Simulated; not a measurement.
# Migration path: V_Li in Li₂CdCl₄

A Li vacancy in Li₂CdCl₄ (Imma), in a supercell of 56 atoms with charge −1. A path for a Li atom between two relaxed sites was found by the nudged elastic band method with five images, the highest of which climbs to the saddle (PBEsol). Points are images; the line only guides the eye.

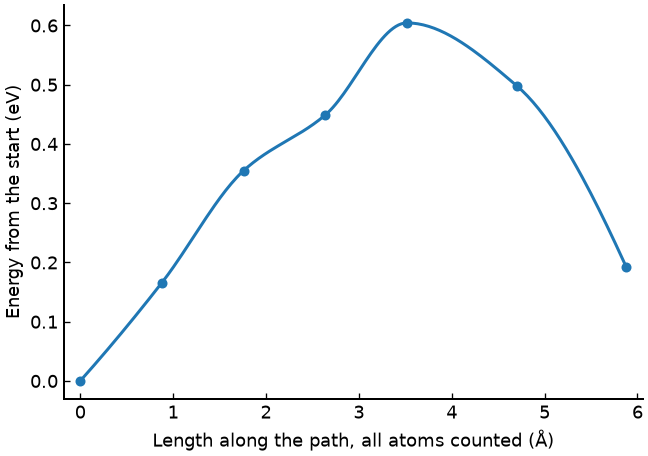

The barrier is 0.60 eV forwards and 0.41 eV back; the end lies 0.19 eV above the start. At the highest image the moving Li atom is 2.24 Å from its nearest neighbour, a Cl atom, against 2.49 Å at the start. With an assumed attempt frequency of 10¹³ per second, that means about 710 hops per second at 300 K. No image-charge correction is applied; it largely cancels along a path at fixed charge. Whether Li₂CdCl₄ takes this structure at room conditions isn't tested here.

Values given without a source come from calculations.

The run (nudged elastic band, PBEsol, Li15Cd8Cl32, 55 atoms, charge -1, k-mesh 1×1×1, cutoff 420 eV) took 35 min on 4 threads of Arm Neoverse V1, shared host.
